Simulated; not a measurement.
**Ti$_{16}$BO$_{32}$: single-point calculation (part 1 of 4)**

System: Ti$_{16}$BO$_{32}$ (defect cell, 49 atoms in the cell).
Method: DFT PBE, scalar-relativistic, plane waves, PAW, spin-polarised.

The structure derives from a Materials Project entry.

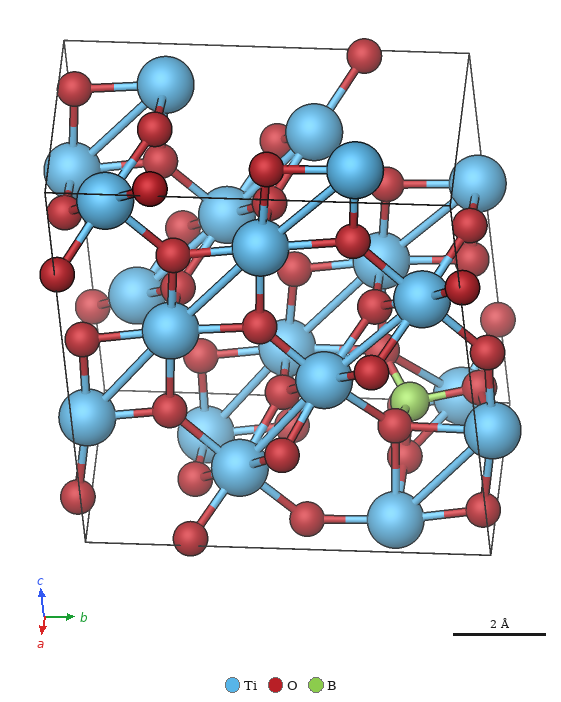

Figure 1. The structure as given in the input (ball-and-stick view of the cell of the calculation, seen at an oblique angle). An atom can appear more than once, as a periodic image.

### Input
```yaml
crystal:
  lattice:
    - [0.0, 0.0, 6.574804]
    - [5.94632, -6.574738, 0.0]
    - [5.94632, 6.574738, 0.0]
  atoms:
    - { symbol: Ti, position: [0.7644598584, 0.6162507469, 0.3841638286], spin: -0.06 }
    - { symbol: Ti, position: [0.250752055, 0.6160934427, 0.8696486907], spin: -0.2 }
    - { symbol: Ti, position: [0.2509733619, 0.1307154002, 0.3843107083], spin: -0.2 }
    - { symbol: Ti, position: [0.7567048184, 0.1248468886, 0.8755588444], spin: -0.09 }
    - { symbol: Ti, position: [0.190710892, 0.9001650191, 0.1003097059], spin: 0.2 }
    - { symbol: Ti, position: [0.750719131, 0.8809808747, 0.6192453622], spin: -0.09 }
    - { symbol: Ti, position: [0.7522711251, 0.3811836421, 0.1194676419], spin: -0.09 }
    - { symbol: Ti, position: [0.2497153218, 0.3765143219, 0.6238361116], spin: -0.25 }
    - { symbol: Ti, position: [0.7489777449, 0.0176114458, 0.2487159913], spin: -0.07 }
    - { symbol: Ti, position: [0.2537720935, 0.0065914866, 0.7383948143], spin: -0.13 }
    - { symbol: Ti, position: [0.2622969213, 0.4886032546, 0.2537499314], spin: -0.13 }
    - { symbol: Ti, position: [0.7484425757, 0.4949880914, 0.7515763157], spin: -0.16 }
    - { symbol: Ti, position: [0.2549800141, 0.2620408351, -0.0061964127], spin: -0.13 }
    - { symbol: Ti, position: [0.748639581, 0.2489794621, 0.5054812974], spin: -0.16 }
    - { symbol: Ti, position: [0.7488911769, 0.751877513, -0.0171049367], spin: -0.07 }
    - { symbol: Ti, position: [0.2611771389, 0.7466830978, 0.5116891012], spin: -0.13 }
    - { symbol: O, position: [0.0434272979, 0.9985186406, 0.2570617944] }
    - { symbol: O, position: [0.5576481293, 1.0027877495, 0.7505313359] }
    - { symbol: O, position: [0.5600269563, 0.4910301908, 0.2560822196] }
    - { symbol: O, position: [0.0536541036, 0.5045105816, 0.7548407558] }
    - { symbol: O, position: [0.7412688203, 0.0269064462, 0.4683249442] }
    - { symbol: O, position: [0.2393644867, 0.0340720513, 0.9663973282] }
    - { symbol: O, position: [0.2463567081, 0.5277373504, 0.4726856977] }
    - { symbol: O, position: [0.7414406094, 0.5321345227, 0.973614428] }
    - { symbol: O, position: [0.0434233562, 0.743422991, 0.0019145094] }
    - { symbol: O, position: [0.5599535971, 0.7443809542, 0.5093928351] }
    - { symbol: O, position: [0.5577036522, 0.2499345009, -0.0023483885] }
    - { symbol: O, position: [0.0536990207, 0.2455830955, 0.4958709855] }
    - { symbol: O, position: [0.7458825075, 0.2231665589, 0.2747231311] }
    - { symbol: O, position: [0.2532880863, 0.2270291406, 0.773346426] }
    - { symbol: O, position: [0.305563018, 0.7267076498, 0.2738329975] }
    - { symbol: O, position: [0.7456810369, 0.7257254399, 0.7773136787] }
    - { symbol: O, position: [0.2557151803, 0.2715946785, 0.2191665353] }
    - { symbol: O, position: [0.7523202968, 0.2772899389, 0.7231332719] }
    - { symbol: O, position: [0.6918542135, 0.7725573133, 0.2279697601], spin: 0.2 }
    - { symbol: O, position: [0.2555770718, 0.7812021529, 0.7287509481] }
    - { symbol: O, position: [0.2595855831, 0.477800502, 0.0298151303] }
    - { symbol: O, position: [0.7584713573, 0.4711940579, 0.5292819988] }
    - { symbol: O, position: [0.7672629819, 0.9730061405, 0.0274765677] }
    - { symbol: O, position: [0.2595557305, 0.9706674982, 0.5226406018] }
    - { symbol: O, position: [0.9533650157, 0.75274054, 0.4930478297] }
    - { symbol: O, position: [0.4418536327, 0.7648986706, 1.031193029], spin: 0.2 }
    - { symbol: O, position: [0.4485907793, 0.2520345887, 0.497385802] }
    - { symbol: O, position: [0.9499845409, 0.256549712, 0.9981895527] }
    - { symbol: O, position: [0.9533931719, 0.5073812328, 0.2477213091] }
    - { symbol: O, position: [0.4485494311, 0.5030065398, 0.7484680759] }
    - { symbol: O, position: [0.4418511923, -0.0306312861, 0.2356246852], spin: 0.2 }
    - { symbol: O, position: [0.9499187725, 0.0022436882, 0.7438784038] }
    - { symbol: B, position: [0.4767113505, 0.7963197563, 0.2042059603], spin: 0.2 }
magnetization:
  spin_polarized: true
basis:
  ecutwfc: 420
  fft_grid_basis: typed
kpoints:
  mp_grid: { grid: [2, 2, 2] }
hamiltonian:
  xc: pbe
  pseudopotentials: { kind: paw }
scf:
  occupations: { method: gaussian, width: 0.05 }
output:
  forces: true
  stress: false
  eigenvalues: true
  bader: true
  write_density: true
  volumetric_format: npy
  populations: true
```

Hardware: 4 threads of Intel Xeon @ 2.50GHz (Skylake/Cascade Lake), 96 GiB of memory available, shared host.

Launched with:
```bash
dft run input.yaml --threads 4 --pin off --max-ram 10240MiB --backend cpu --events-out ev --progress --plain --runs-dir out
```

### What the program printed
```
Engine: dft, x86_64-unknown-linux-gnu
Pseudopotentials: kind: paw
Pseudopotential: Ti, paw, valence charge 12, recommended cutoff 420 eV (normal), Ti.paw
Pseudopotential: O, paw, valence charge 6, recommended cutoff 420 eV (normal), O.paw
Pseudopotential: B, paw, valence charge 3, recommended cutoff 420 eV (normal), B.paw
Functional definition: PBE
  parameter kappa = 0.804
  parameter beta = 0.06672455060314922
  exchange = pbe_x(kappa = kappa, mu = beta*pi^2/3)
  correlation = pbe_c(beta = beta)
Crystal: 49 atoms, lattice volume = 514.090 Å³
Basis set: ecut = 420 eV, 10071 PW (Γ), exchange–correlation on 90×120×120 points (8 copies of the dense FFT grid, shifted against one another)
Bands: 244, of which v1, the nominal top of the filled ones, is band 194 counted from 1 (193 counted from 0)
Symmetry: 1 space group operations
Space group: P1 (ITA 1), of the structure as read, at distance tolerance 8.0e-5 Å
Magnetic group: BNS 1.1 (UNI 1), of the structure as read, at distance tolerance 8.0e-5 Å
k-points: 8
Non-local potential: Ti, projectors of the file, l = 0: 3, l = 1: 2, l = 2: 3, l = 3: 1
Non-local potential: O, projectors of the file, l = 0: 2, l = 1: 2, l = 2: 1
Non-local potential: B, projectors of the file, l = 0: 2, l = 1: 2, l = 2: 1
PAW form: soft (Blöchl's): semilocal exchange-correlation on the pseudo side does not see the compensation charge
PAW one-centre angular grid: Ti, 590 points (default); XC on 64 Gauss nodes
PAW one-centre angular grid: O, 110 points (default); XC on 64 Gauss nodes
PAW one-centre angular grid: B, 110 points (default); XC on 64 Gauss nodes
Initial density: superposition of atomic densities (chi_scale 0.1, normalization cell, long waves kept (reshape's long-wave potential 0.15 eV rms))
Starting moments: Σ|m| = 2.96 μB on 20 of 49 sites
Initial wavefunctions: pseudopotential atomic-orbital guess
Functional: x = pbe(κ = 0.804, μ = 0.2195149727645171), c = pbe(β = 0.06672455060314922)
```

Time and hardware: the run behind this (49 atoms in its input) took 6.6 min of wall time on 4 threads of Intel Xeon Platinum 8259CL (Skylake/Cascade Lake). The machine was shared, and the program was a development build.
